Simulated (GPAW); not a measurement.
# A GW run on MgO (Fm-3m) in GPAW, with inputs changed

A base run on MgO (Fm-3m), then changed inputs.

Program: GPAW 26.7.0. Level of theory: PBE and many-body steps on it, plane waves. Results are calculated unless marked as measured.

### Step 1. The starting structure

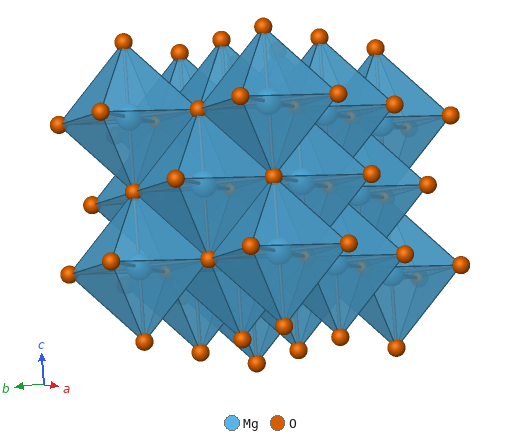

Start, viewed from a free direction; magnesium blue, oxygen orange. 2×1×1 cells are drawn. This picture shows the conventional cell, with its axes. Some periodic images of atoms are drawn too.

Structure file:

```cif
data_structure
_symmetry_space_group_name_H-M 'P 1'
_symmetry_Int_Tables_number 1
_cell_length_a 2.9656
_cell_length_b 2.9656
_cell_length_c 2.9656
_cell_angle_alpha 60.000
_cell_angle_beta 60.000
_cell_angle_gamma 60.000
_cell_volume 18.44
loop_
_atom_site_label
_atom_site_type_symbol
_atom_site_fract_x
_atom_site_fract_y
_atom_site_fract_z
_atom_site_occupancy
Mg1 Mg 0.00000 0.00000 0.00000 1
O2 O 0.50000 0.50000 0.50000 1
```

The cell and positions are those that the Materials Project relaxed with its own functionals (PBE, PBE+U or r2SCAN), kept fixed.

### Step 2. Base

This step: GPAW 26.7.0; G0W0 on PBE, plane waves, PAW.

Now the one-shot GW correction: screening in the RPA, then the self-energy of the levels asked for.

Contents of run.py:

```python
import json
import numpy as np
from gpaw.mpi import world
from gpaw.response.g0w0 import G0W0

gw = G0W0('full.gpw',
    filename='gw',
    kpts=[0],
    bands=(6, 10),
    ecut=105,
    nbands=45,
    integrate_gamma='WS',
    ppa=True)
gw.calculate()
res = {mode: {k: v for k, v in r.items() if k != 'sigma_eskwn'}
       for mode, r in gw.all_results.items()}

if world.rank == 0:
    with open('result.json', 'w') as f:
        json.dump(res, f, default=lambda x: x.tolist())
```

Started as:

```sh
> mpirun -n 8 gpaw python run.py
```

Numbers of over 12 decimals in the logs are rounded to 6 here.

Output:

```text
Using integrator: PointIntegrator
FrequencyGridDescriptor(from 0.000+0.000j to 0.000+27.211j eV, 2 points)
Nonperiodic BCs:  [False False False]
Using integrator: PointIntegrator
FrequencyGridDescriptor(from 0.000+0.000j to 0.000+27.211j eV, 2 points)
Nonperiodic BCs:  [False False False]
  ___  _ _ _
 |   || | | |
 | | || | | |
 |__ ||_____|
 |___|

BZ k-points: Symmetries present (total): 48

  [... matrices ...]
512 k-points: 8 x 8 x 8 Monkhorst-Pack grid + [1/16,1/16,1/16]
29 k-points in the irreducible part of the Brillouin zone
       k-points in crystal coordinates                weights
   0:     0.00000000    0.00000000    0.00000000          1/512
   1:     0.12500000    0.12500000    0.00000000          6/512
   2:     0.12500000    0.12500000    0.12500000          8/512
   3:     0.25000000    0.12500000    0.12500000         12/512
   4:     0.25000000    0.25000000    0.00000000          6/512
   5:     0.25000000    0.25000000    0.12500000         24/512
   6:     0.25000000    0.25000000    0.25000000          8/512
   7:     0.37500000    0.25000000   -0.37500000         24/512
   8:     0.37500000    0.25000000    0.12500000         24/512
   9:     0.37500000    0.25000000    0.25000000         24/512
          ...
  28:     0.50000000    0.50000000    0.50000000          4/512

Distributing spins, k-points and bands (1 x 1 x 4) over 8 processes
Number of blocks: 1

Quasi particle states:
k-points (IBZ indices): [0]
Band range: (6, 10)
  [... matrices ...]
Computational parameters:
Plane wave cut-off: 105 eV
Number of bands: 45
Coulomb cutoff: None
Broadening: 0.1 eV

fxc modes: GW
Kernel: RPA
Using Godby-Needs plasmon-pole approximation:
  Fitting energy: i*E0, E0 = 1.000 Hartree
Summing all q:

Calculating screened Coulomb potential
No Coulomb truncation
FrequencyGridDescriptor(from 0.000+0.000j to 0.000+27.211j eV, 2 points)
Removing empty qpoint cache files...

Calculating chi0 body with:
    Ground state adapter containing:
    Number of spins: 1
    Number of kpoints: 512
    Number of irreducible kpoints: 29
    Number of completely occupied states: 8
    Number of partially occupied states: 8
    Occupied states memory: 0.7119140625 M / cpu

    Linear response parametrization:
    q_c: [0.0, 0.0, 0.0]
    Number of frequency points: 2
    Planewave cutoff: 105.0
    Number of bands: 45
    Number of planewaves: 59
    Broadening (eta): 1e-06
    comm.size: 8
    kncomm.size: 8
    blockcomm.size: 1

    Memory estimate of potentially large arrays:
        chi0_wGG: 0.106232 M / cpu
Integrating chi0 body.

Symmetries of q_c:
    Direct symmetries (Uq -> q): 48
    Indirect symmetries (TUq -> q): 0
In total 48 allowed symmetries.

  [... matrices ...]
29 groups of equivalent kpoints. 94.3359375% reduction.

Integral kind: response function
Integrating chi0 head and wings.

Symmetries of q_c:
    Direct symmetries (Uq -> q): 48
    Indirect symmetries (TUq -> q): 0
In total 48 allowed symmetries.

  [... matrices ...]
29 groups of equivalent kpoints. 94.3359375% reduction.

Integral kind: response function wings

Calculating chi0 body with:
    Ground state adapter containing:
    Number of spins: 1
    Number of kpoints: 512
    Number of irreducible kpoints: 29
    Number of completely occupied states: 8
    Number of partially occupied states: 8
    Occupied states memory: 0.7119140625 M / cpu

[... the further q-points ...]

Results:
f:      Occupation numbers
eps:     KS-eigenvalues [eV]
vxc:     KS vxc [eV]
exx:     Exact exchange [eV]
sigma:   Self-energies [eV]
dsigma:  Self-energy derivatives
Z:       Renormalization factors
qp:      QP-energies [eV]

k-point 0 (0): (0.000, 0.000, 0.000)                GW
band       f     eps     vxc     exx   sigma  dsigma       Z      qp
                                                                   GW
   6   1.000   5.013 -20.987 -26.443   4.109  -0.242   0.805   3.928
   7   1.000   5.013 -20.987 -26.443   4.109  -0.242   0.805   3.928
   8   0.000   9.899 -14.832 -10.125  -3.320  -0.169   0.856  11.086
   9   0.000  20.915  -9.613  -3.707  -4.404  -0.165   0.858  22.204
```

The job ended after 75 s (8 MPI ranks of Intel Xeon Platinum 8259CL at 2.50GHz (Skylake/Cascade Lake), shared host; peak memory 2.4 GiB).

This step gave:

| Item | Value |
| --- | --- |
| G0W0 gap on the points computed | 7.158 eV |
| least direct G0W0 gap on the computed points | 7.158 eV |
| Z at the valence top | 0.8054 |
| Z at the conduction bottom | 0.8558 |
| starting gap on the mesh | 4.886 eV |
| k of the valence top | 0, 0, 0 |
| k of the conduction bottom | 0, 0, 0 |

The gap on the mesh goes from 4.89 eV to 7.16 eV, a correction of +2.27 eV.

### Step 3. Point outside the list

Edit run.py of step 2 so:

```diff
@@ -7,6 +7,6 @@
     filename='gw',
-    kpts=[0],
+    kpts=[34],
     bands=(6, 10),
-    ecut=105,
-    nbands=45,
+    ecut=140,
+    nbands=69,
     integrate_gamma='WS',
```

Started as:

```sh
> mpirun -n 8 gpaw python run.py
```

Output:

```text
Using integrator: PointIntegrator
FrequencyGridDescriptor(from 0.000+0.000j to 0.000+27.211j eV, 2 points)
Nonperiodic BCs:  [False False False]
Using integrator: PointIntegrator
FrequencyGridDescriptor(from 0.000+0.000j to 0.000+27.211j eV, 2 points)
Nonperiodic BCs:  [False False False]
  ___  _ _ _
 |   || | | |
 | | || | | |
 |__ ||_____|
 |___|

--- the script ended with ---
IndexError: index 34 is out of bounds for axis 0 with size 29
```

The job ended after 15 s (8 MPI ranks; peak memory 1.1 GiB).

The run stopped with an error after 15 s.

The program's words: IndexError: index 34 is out of bounds for axis 0 with size 29

The fault put into this input: point outside the list.

### Step 4. The runs together

Times are wall times on 8 MPI ranks of Intel Xeon Platinum 8259CL at 2.50GHz (Skylake/Cascade Lake), shared host, good to a factor of about two.

```csv
run,mesh,bands,screening cutoff (eV),DFT gap (eV),gap on the mesh (eV),direct (eV),time
base,8×8×8,45,105,4.886,7.158,7.158,75 s
```

### Step 5. Summary of results

```json
{
  "base": "7.158 eV",
  "known limits": "not at the basis limit"
}
```

Bands and cutoff are finite, so the gap is not at the basis limit. The miss can reach some tenths of an eV and take either sign; the mesh is an error of its own. These stock PAW sets were not made for GW. In the G0W0 run levels were corrected at 1 k point alone, so a gap called «on the mesh» is the least over those, and an edge elsewhere would be missed.

[Paths, hosts, dates, memory and timing lines, banners, echoed tables and standing remarks are left out of the program output.]

[Logs are printed without paths, hosts, clocks, repeated set-up lines and the standing remarks that a program may print on its own settings, such as how far it seeks lower states.]

[Runs of the session that timed out or met a known fault of the program may be left out.]

[Hosts, paths, dates, database ids (printed as entryN), source tags and the programs' standing remarks are cut or masked in the printed files.]
